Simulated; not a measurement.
**WHS$_{2}$: geometry relaxation (part 1 of 2)**

- system: WHS$_{2}$ (slab, 4 atoms in the cell)
- method: DFT PBE+D3(BJ), scalar-relativistic, plane waves, PAW, PAW set soft_1, spin-polarised

The structure derives from an entry of the Crystallography Open Database. The input holds or restrains some coordinates. Forces given for the steps count only the free coordinates. Figures and captions count atoms from 1; the log counts them from 0 in places.

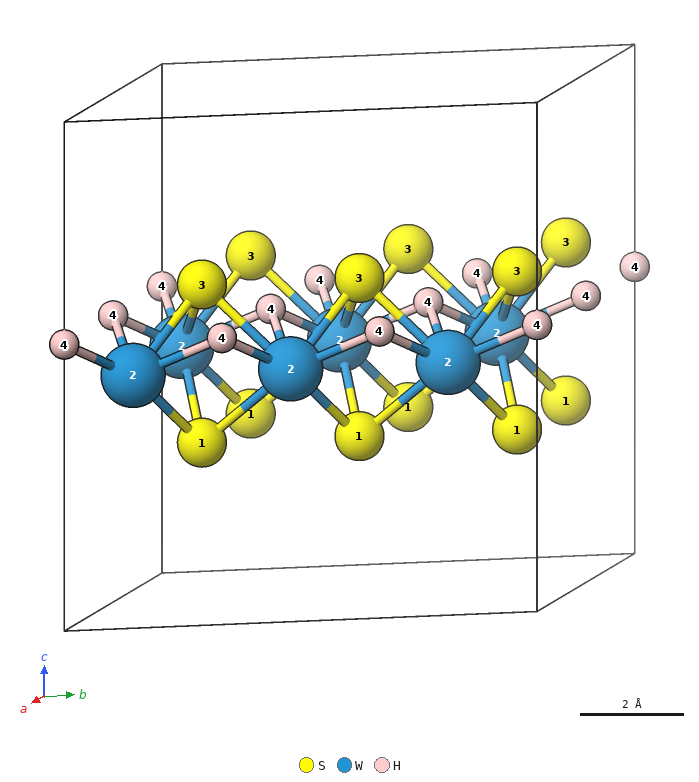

*The input geometry (ball-and-stick view of the 2 × 3 repeat of the cell, with the vacuum cut short, seen slightly off an axis; atoms are numbered from 1 in the order of the input). An atom can appear more than once, as a periodic image.*

The input:
```yaml
crystal:
  lattice:
    - [3.1595457497, 0.0, 0.0]
    - [-1.5797728749, 2.7362468836, 0.0]
    - [0.0, 0.0, 18.652128786]
  atoms:
    - { symbol: S, position: [0.3333333333, 0.6666666667, 0.2144527333] }
    - { symbol: W, position: [0.6666666667, 0.3333333333, 0.2989505582] }
    - { symbol: S, position: [0.3333333333, 0.6666666667, 0.3834483918] }
    - { symbol: H, position: [1.0, 1.0, 0.3446579553], spin: 1.0 }
basis:
  ecutwfc: 420
kpoints:
  mp_grid: { grid: [9, 9, 1] }
hamiltonian:
  xc: pbe
  pseudopotentials: { kind: paw, paw: { folder: soft_1 } }
  dispersion: d3bj
scf:
  occupations: { method: gaussian, width: 0.05 }
output:
  forces: true
  eigenvalues: true
  populations: true
magnetization:
  spin_polarized: true
relax:
  adjacent_minimum: "off"
  f_tol: 0.025
  max_steps: 16
  constraints: [{ sites: [0, 1, 2] }, { sites: [3], fix: xy }]
efield:
  axis: 3
  dipole_correction: true
  ramp_width: 0.04
```

Run on 1 thread of Arm Neoverse V1, 24 GiB of memory available, shared host.

Launched with:
```bash
dft run input.yaml --threads 1 --pin off --max-ram 3072MiB --backend cpu --events-out ev --progress --plain --runs-dir out
```

Output:
```
Engine: dft, aarch64-unknown-linux-gnu
Pseudopotentials: kind: paw
Pseudopotential: S, paw, valence charge 6, recommended cutoff 420 eV (normal), [file]
Pseudopotential: W, paw, valence charge 14, recommended cutoff 420 eV (normal), [file]
Pseudopotential: H, paw, valence charge 1, recommended cutoff 420 eV (normal), [file]
Functional definition: PBE
  parameter kappa = 0.804
  parameter beta = 0.06672455060314922
  exchange = pbe_x(kappa = kappa, mu = beta*pi^2/3)
  correlation = pbe_c(beta = beta)
Crystal: 4 atoms, lattice volume = 161.253 Å³
Basis set: ecut = 420 eV, 3135 PW (Γ), exchange–correlation on 48×48×250 points (8 copies of the dense FFT grid, shifted against one another)
Bands: 18, of which v1, the nominal top of the filled ones, is band 14 counted from 1 (13 counted from 0)
Symmetry: 6 space group operations
k-points: 12 of 81 (time reversal used)
Non-local potential: S, projectors of the file, l = 0: 2, l = 1: 2, l = 2: 1
Non-local potential: W, projectors of the file, l = 0: 3, l = 1: 2, l = 2: 2, l = 3: 1
Non-local potential: H, projectors of the file, l = 0: 2, l = 1: 1
PAW form: soft (Blöchl's): semilocal exchange-correlation on the pseudo side does not see the compensation charge
PAW one-centre angular grid: S, 110 points (default); XC on 64 Gauss nodes
PAW one-centre angular grid: W, 590 points (default); XC on 64 Gauss nodes
PAW one-centre angular grid: H, 110 points (default); XC on 64 Gauss nodes
Initial density: superposition of atomic densities (neutral atoms: chi_scale 0, normalization atom)
Starting moments: Σ|m| = 1 μB on 1 of 4 sites
Initial wavefunctions: pseudopotential atomic-orbital guess
Functional: x = pbe(κ = 0.804, μ = 0.2195149727645171), c = pbe(β = 0.06672455060314922)
SCF iter   1: F=—  HF=-12206.480787 eV  |F-HF|=—  |Δ(HF+E_count)|=         —  Δρ=1.96e-2 (↑1.49e-2 ↓1.96e-2)  dr2=1.37e0  dr2_m=1.90e-1  M=0.293 μB ∫|m|=0.338 μB  β_m=0.30  ethr=3.10e-3  p=0.000 e·Å  D=6.37e-7 V/Å  ΔV_dip=-0.00 eV  dr2_dipole=2.65e-2  V_vac-E_F(+/−)=4.91/4.91 eV  ⟨swp⟩=12.5  Hψ=3726  notcnv=0
efield: sawtooth ramp at fractional position 0.7790 (placed from the atoms, in the widest stretch of the axis that holds none; the zero of the levels goes with the place), width 0.0400; the density the first Hamiltonian is built on has a dipole p = 0.000 e·Å; the dipole correction subtracts the counter field D = 6.37e-7 V/Å, which shifts the + side's vacuum level by -0.00 eV against the − side's; the planar-averaged density in the ramp window peaks in size at 1.0e-6 e/Å³
preconditioner: auto → none  [insulator: Δε(μ)=0.083 eV  Ē_g=9.476 eV  σ=0.050 eV  W_gap=0.68  n_scr=12 (ndim 8)  ℏωp=12.7 eV  f_vac=0.632  D(μ)=1.95/eV (n_scr^D=8)  ε∞_Penn≈2.8]
SCF iter   2: F=—  HF=-12206.485355 eV  |F-HF|=—  |Δ(HF+E_count)|=   4.57e-3  Δρ=1.46e-2 (↑9.78e-3 ↓1.46e-2)  dr2=7.70e-1  dr2_m=1.37e-1  M=0.336 μB ∫|m|=0.340 μB  β_m=0.30  ethr=3.10e-3  p=0.065 e·Å  D=7.32e-2 V/Å  ΔV_dip=-1.36 eV  dr2_dipole=1.48e-1  V_vac-E_F(+/−)=3.54/4.90 eV  ⟨swp⟩=3.3  Hψ=968  notcnv=0  defer=6  κ⁻¹=1.0e0(r=1)
preconditioner: auto → LDOS  [metal: Δε(μ)=0.037 eV  Ē_g=9.283 eV  σ=0.050 eV  W_gap=0.40  n_scr=12 (ndim 8)  ℏωp=12.7 eV  f_vac=0.635  D(μ)=3.18/eV (n_scr^D=10)]
spin=Collinear: LDOS preconditioning applied to the charge; magnetization (m = ρ↑ − ρ↓) channel mixes plain (no charge-response kernel on spin).
SCF iter   3: F=—  HF=-12206.597564 eV  |F-HF|=—  |Δ(HF+E_count)|=   1.12e-1  Δρ=1.27e-2 (↑7.58e-3 ↓1.27e-2)  dr2=3.84e-1  dr2_m=8.63e-2  M=0.227 μB ∫|m|=0.239 μB  β_m=0.30  ethr=2.85e-3  p=0.039 e·Å  D=4.40e-2 V/Å  ΔV_dip=-0.82 eV  dr2_dipole=2.13e-2  V_vac-E_F(+/−)=3.95/4.77 eV  ⟨swp⟩=1.5  Hψ=508  notcnv=0  defer=6  κ⁻¹=3.2e-2(r=2)
SCF iter   4: F=—  HF=-12206.604151 eV  |F-HF|=—  |Δ(HF+E_count)|=   6.59e-3  Δρ=7.96e-3 (↑5.64e-3 ↓7.96e-3)  dr2=5.74e-2  dr2_m=5.82e-2  M=0.171 μB ∫|m|=0.180 μB  β_m=0.30  ethr=1.42e-3  p=0.030 e·Å  D=3.39e-2 V/Å  ΔV_dip=-0.63 eV  dr2_dipole=1.92e-4  V_vac-E_F(+/−)=3.83/4.46 eV  ⟨swp⟩=3.1  Hψ=804  notcnv=0  defer=6  κ⁻¹=5.5e-3(r=3)
SCF iter   5: F=—  HF=-12206.643763 eV  |F-HF|=—  |Δ(HF+E_count)|=   3.96e-2  Δρ=6.12e-3 (↑4.27e-3 ↓6.12e-3)  dr2=2.79e-2  dr2_m=3.58e-2  M=0.154 μB ∫|m|=0.161 μB  β_m=0.30  ethr=2.12e-4  p=0.031 e·Å  D=3.47e-2 V/Å  ΔV_dip=-0.65 eV  dr2_dipole=3.79e-4  V_vac-E_F(+/−)=3.76/4.41 eV  ⟨swp⟩=2.5  Hψ=809  notcnv=0  defer=6  κ⁻¹=2.1e-3(r=4)
SCF iter   6: F=—  HF=-12206.666148 eV  |F-HF|=—  |Δ(HF+E_count)|=   2.24e-2  Δρ=4.12e-3 (↑3.89e-3 ↓4.12e-3)  dr2=3.50e-3  dr2_m=2.27e-2  M=0.144 μB ∫|m|=0.148 μB  β_m=0.30  ethr=1.03e-4  p=0.031 e·Å  D=3.47e-2 V/Å  ΔV_dip=-0.65 eV  dr2_dipole=7.91e-5  V_vac-E_F(+/−)=3.65/4.30 eV  ⟨swp⟩=2.5  Hψ=736  notcnv=0  defer=5  κ⁻¹=6.6e-5(r=5)
SCF iter   7: F=—  HF=-12206.681094 eV  |F-HF|=—  |Δ(HF+E_count)|=   1.49e-2  Δρ=3.09e-3 (↑3.09e-3 ↓3.07e-3)  dr2=1.11e-3  dr2_m=1.39e-2  M=0.132 μB ∫|m|=0.134 μB  β_m=0.30  ethr=1.29e-5  p=0.030 e·Å  D=3.36e-2 V/Å  ΔV_dip=-0.63 eV  dr2_dipole=3.94e-5  V_vac-E_F(+/−)=3.64/4.26 eV  ⟨swp⟩=3.1  Hψ=945  notcnv=0  defer=5  κ⁻¹=6.9e-6(r=6)
SCF iter   8: F=—  HF=-12206.689758 eV  |F-HF|=—  |Δ(HF+E_count)|=   8.66e-3  Δρ=2.44e-3 (↑2.44e-3 ↓2.38e-3)  dr2=2.68e-4  dr2_m=8.56e-3  M=0.126 μB ∫|m|=0.128 μB  β_m=0.67  ethr=4.12e-6  p=0.031 e·Å  D=3.47e-2 V/Å  ΔV_dip=-0.65 eV  dr2_dipole=6.73e-6  V_vac-E_F(+/−)=3.62/4.26 eV  ⟨swp⟩=2.5  Hψ=739  notcnv=0  defer=5
Mixer restart at iter 8: flushing history
spin-set hold released at iteration 8 (site moments contracting): the magnetisation degrees of freedom join the quasi-Newton model from the next iteration; the mixer history was flushed
SCF iter   9: F=—  HF=-12206.699566 eV  |F-HF|=—  |Δ(HF+E_count)|=   9.81e-3  Δρ=1.25e-3 (↑1.25e-3 ↓1.25e-3)  dr2=2.32e-4  dr2_m=2.29e-3  M=0.108 μB ∫|m|=0.109 μB  β_m=0.46  ethr=9.94e-7  p=0.031 e·Å  D=3.47e-2 V/Å  ΔV_dip=-0.65 eV  dr2_dipole=2.27e-6  V_vac-E_F(+/−)=3.62/4.27 eV  ⟨swp⟩=3.2  Hψ=945  notcnv=0  defer=5
density mixer auto → msr1: a metal under ldos (density of states about μ 1.51 of a free-electron gas's, 12 screened modes)
SCF iter  10: F=—  HF=-12206.703370 eV  |F-HF|=—  |Δ(HF+E_count)|=   3.80e-3  Δρ=2.06e-4 (↑2.06e-4 ↓1.29e-4)  dr2=1.75e-4  dr2_m=3.03e-5  M=0.087 μB ∫|m|=0.087 μB  β_m=0.73  ethr=8.58e-7  p=0.031 e·Å  D=3.48e-2 V/Å  ΔV_dip=-0.65 eV  dr2_dipole=2.75e-10  V_vac-E_F(+/−)=3.62/4.27 eV  ⟨swp⟩=3.6  Hψ=1036  notcnv=0  defer=5
SCF iter  11: F=—  HF=-12206.703628 eV  |F-HF|=—  |Δ(HF+E_count)|=   2.58e-4  Δρ=7.00e-5 (↑7.00e-5 ↓3.64e-5)  dr2=3.33e-5  dr2_m=1.22e-6  M=0.082 μB ∫|m|=0.082 μB  β_m=0.75  ethr=6.49e-7  p=0.031 e·Å  D=3.50e-2 V/Å  ΔV_dip=-0.65 eV  dr2_dipole=1.02e-9  V_vac-E_F(+/−)=3.63/4.29 eV  ⟨swp⟩=2.0  Hψ=650  notcnv=0  defer=5
SCF iter  12: F=—  HF=-12206.703626 eV  |F-HF|=—  |Δ(HF+E_count)|=   1.97e-6  Δρ=3.48e-5 (↑3.48e-5 ↓1.80e-5)  dr2=6.90e-6  dr2_m=3.57e-7  M=0.081 μB ∫|m|=0.081 μB  β_m=0.83  ethr=5.79e-8  p=0.031 e·Å  D=3.51e-2 V/Å  ΔV_dip=-0.65 eV  dr2_dipole=6.42e-8  V_vac-E_F(+/−)=3.64/4.29 eV  ⟨swp⟩=10.4  Hψ=2426  notcnv=0
SCF iter  13: F=—  HF=-12206.703629 eV  |F-HF|=—  |Δ(HF+E_count)|=   3.37e-6  Δρ=1.58e-5 (↑1.58e-5 ↓1.03e-5)  dr2=1.11e-6  dr2_m=1.15e-7  M=0.080 μB ∫|m|=0.080 μB  β_m=0.80  ethr=2.55e-8  p=0.031 e·Å  D=3.51e-2 V/Å  ΔV_dip=-0.65 eV  dr2_dipole=6.55e-12  V_vac-E_F(+/−)=3.64/4.30 eV  ⟨swp⟩=6.4  Hψ=1853  notcnv=0
SCF iter  14: F=—  HF=-12206.703630 eV  |F-HF|=—  |Δ(HF+E_count)|=   5.49e-7  Δρ=4.37e-6 (↑4.37e-6 ↓3.06e-6)  dr2=2.97e-8  dr2_m=1.60e-8  M=0.079 μB ∫|m|=0.079 μB  β_m=0.86  ethr=4.10e-9  p=0.031 e·Å  D=3.51e-2 V/Å  ΔV_dip=-0.65 eV  dr2_dipole=1.34e-9  V_vac-E_F(+/−)=3.64/4.30 eV  ⟨swp⟩=5.1  Hψ=1687  notcnv=0
SCF iter  15: F=-12206.703630 eV  HF=-12206.703630 eV  |F-HF|=7.40e-9  |Δ(HF+E_count)|=   8.73e-8  Δρ=1.79e-6 (↑1.79e-6 ↓1.55e-6)  dr2=4.14e-9  dr2_m=3.24e-9  M=0.079 μB ∫|m|=0.079 μB  ethr=1.10e-10  p=0.031 e·Å  D=3.51e-2 V/Å  ΔV_dip=-0.65 eV  dr2_dipole=1.71e-11  V_vac-E_F(+/−)=3.64/4.30 eV  ⟨swp⟩=2.2  Hψ=859  notcnv=0
SCF 1 converged in 15 iterations: F = -12206.703630 eV  dr2 = 4.14e-9
  greatest PAW one-centre occupation: 0.999 electrons in one spin orbital (limit 2), on the W atom at site 1 (counted from 0), in its partial waves of l = 0
relax step   1: F+E_penalty+E_count = -12206.70362969 eV  Δ(F+E_penalty+E_count) = +0.000e0 eV  max|allowed force component| = 1.125e0 eV/Å  Δτ_max = 0.0000 Å  (15 SCF iters, dr2 threshold 1.56e-5 eV, accepted)
Initial density: handed on by an earlier stage of this run
Starting moments: Σ|m| = 1 μB on 1 of 4 sites; this step starts from the density that it was given
Initial wavefunctions: those handed on with the density
iter 1 solved again at ethr=1.87e-4 eV; its pass at ethr=3.10e-3 eV (dr2=5.05e-2 eV) is discarded
SCF iter   1: F=—  HF=-12206.766869 eV  |F-HF|=—  |Δ(HF+E_count)|=         —  Δρ=8.49e-3 (↑4.15e-3 ↓8.49e-3)  dr2=5.10e-2  dr2_m=5.54e-2  M=0.158 μB ∫|m|=0.206 μB  β_m=0.30  ethr=1.87e-4  p=0.031 e·Å  D=3.51e-2 V/Å  ΔV_dip=-0.65 eV  dr2_dipole=5.81e-3  V_vac-E_F(+/−)=3.73/4.38 eV  ⟨swp⟩=2.1  Hψ=2211  notcnv=0  defer=6
efield: sawtooth ramp at fractional position 0.7790 (handed on by an earlier solve), width 0.0400; the density the first Hamiltonian is built on has a dipole p = 0.031 e·Å; the dipole correction subtracts the counter field D = 3.51e-2 V/Å, which shifts the + side's vacuum level by -0.65 eV against the − side's; the planar-averaged density in the ramp window peaks in size at 1.8e-6 e/Å³
preconditioner: auto → LDOS  [metal: Δε(μ)=0.015 eV  Ē_g=9.229 eV  σ=0.050 eV  W_gap=0.17  n_scr=12 (ndim 8)  ℏωp=12.7 eV  f_vac=0.638  D(μ)=3.90/eV (n_scr^D=12)]
spin=Collinear: LDOS preconditioning applied to the charge; magnetization (m = ρ↑ − ρ↓) channel mixes plain (no charge-response kernel on spin).
SCF iter   2: F=—  HF=-12206.837604 eV  |F-HF|=—  |Δ(HF+E_count)|=   7.07e-2  Δρ=6.31e-3 (↑3.21e-3 ↓6.31e-3)  dr2=3.43e-2  dr2_m=3.14e-2  M=0.166 μB ∫|m|=0.203 μB  β_m=0.65  ethr=1.87e-4  p=0.030 e·Å  D=3.41e-2 V/Å  ΔV_dip=-0.64 eV  dr2_dipole=4.87e-3  V_vac-E_F(+/−)=3.73/4.37 eV  ⟨swp⟩=2.0  Hψ=708  notcnv=0  defer=6
density mixer auto → msr1: a metal under ldos (density of states about μ 1.47 of a free-electron gas's, 12 screened modes)
SCF iter   3: F=—  HF=-12206.924328 eV  |F-HF|=—  |Δ(HF+E_count)|=   8.67e-2  Δρ=6.35e-4 (↑6.35e-4 ↓5.36e-4)  dr2=4.66e-3  dr2_m=2.97e-4  M=0.212 μB ∫|m|=0.213 μB  β_m=0.73  ethr=1.27e-4  p=0.027 e·Å  D=3.02e-2 V/Å  ΔV_dip=-0.56 eV  dr2_dipole=1.29e-3  V_vac-E_F(+/−)=3.74/4.30 eV  ⟨swp⟩=2.8  Hψ=817  notcnv=0  defer=6
SCF iter   4: F=—  HF=-12206.924635 eV  |F-HF|=—  |Δ(HF+E_count)|=   3.07e-4  Δρ=2.81e-4 (↑2.81e-4 ↓2.54e-4)  dr2=1.06e-3  dr2_m=6.98e-5  M=0.231 μB ∫|m|=0.231 μB  β_m=0.75  ethr=1.73e-5  p=0.024 e·Å  D=2.74e-2 V/Å  ΔV_dip=-0.51 eV  dr2_dipole=2.80e-4  V_vac-E_F(+/−)=3.75/4.26 eV  ⟨swp⟩=2.2  Hψ=645  notcnv=0  defer=6
SCF iter   5: F=—  HF=-12206.924650 eV  |F-HF|=—  |Δ(HF+E_count)|=   1.50e-5  Δρ=1.03e-4 (↑1.03e-4 ↓8.22e-5)  dr2=8.03e-5  dr2_m=6.98e-6  M=0.243 μB ∫|m|=0.243 μB  β_m=0.72  ethr=3.94e-6  p=0.023 e·Å  D=2.55e-2 V/Å  ΔV_dip=-0.48 eV  dr2_dipole=2.64e-5  V_vac-E_F(+/−)=3.76/4.24 eV  ⟨swp⟩=2.4  Hψ=658  notcnv=0  defer=6
iter 6 did not close the SCF: its close was put off for a magnetic moment that had not settled (scf_convergence_deferred on its scf_iter line)
SCF iter   6: F=-12206.924655 eV  HF=-12206.924653 eV  |F-HF|=2.74e-6  |Δ(HF+E_count)|=   2.99e-6  Δρ=3.97e-5 (↑3.97e-5 ↓3.45e-5)  dr2=4.78e-6  dr2_m=1.27e-6  M=0.246 μB ∫|m|=0.246 μB  β_m=0.80  ethr=2.93e-7  p=0.022 e·Å  D=2.46e-2 V/Å  ΔV_dip=-0.46 eV  dr2_dipole=1.16e-6  V_vac-E_F(+/−)=3.77/4.23 eV  ⟨swp⟩=10.5  Hψ=2442  notcnv=0
iter 7 did not close the SCF: its close was put off for a magnetic moment that had not settled (scf_convergence_deferred on its scf_iter line)
SCF iter   7: F=-12206.924659 eV  HF=-12206.924659 eV  |F-HF|=1.34e-7  |Δ(HF+E_count)|=   6.68e-6  Δρ=9.70e-6 (↑9.70e-6 ↓9.67e-6)  dr2=6.08e-7  dr2_m=8.27e-8  M=0.246 μB ∫|m|=0.246 μB  β_m=0.86  ethr=1.77e-8  p=0.022 e·Å  D=2.43e-2 V/Å  ΔV_dip=-0.45 eV  dr2_dipole=1.20e-7  V_vac-E_F(+/−)=3.77/4.22 eV  ⟨swp⟩=3.2  Hψ=1552  notcnv=0
SCF iter   8: F=-12206.924660 eV  HF=-12206.924660 eV  |F-HF|=1.62e-8  |Δ(HF+E_count)|=   2.61e-7  Δρ=3.24e-6 (↑2.66e-6 ↓3.24e-6)  dr2=4.86e-8  dr2_m=5.69e-9  M=0.246 μB ∫|m|=0.246 μB  ethr=2.25e-9  p=0.022 e·Å  D=2.42e-2 V/Å  ΔV_dip=-0.45 eV  dr2_dipole=7.59e-9  V_vac-E_F(+/−)=3.77/4.22 eV  ⟨swp⟩=1.4  Hψ=1314  notcnv=0
SCF 2 converged in 8 iterations: F = -12206.924660 eV  dr2 = 4.86e-8
relax step   2: F+E_penalty+E_count = -12206.92465955 eV  Δ(F+E_penalty+E_count) = -2.210e-1 eV  max|allowed force component| = 1.047e0 eV/Å  Δτ_max = 0.1950 Å  (8 SCF iters, dr2 threshold 7.91e-5 eV, accepted)
[... from here on the SCF iterations and repeated set-up lines of each step are left out, up to the last step ...]
SCF 3 converged in 15 iterations: F = -12207.105253 eV  dr2 = 2.55e-7
```
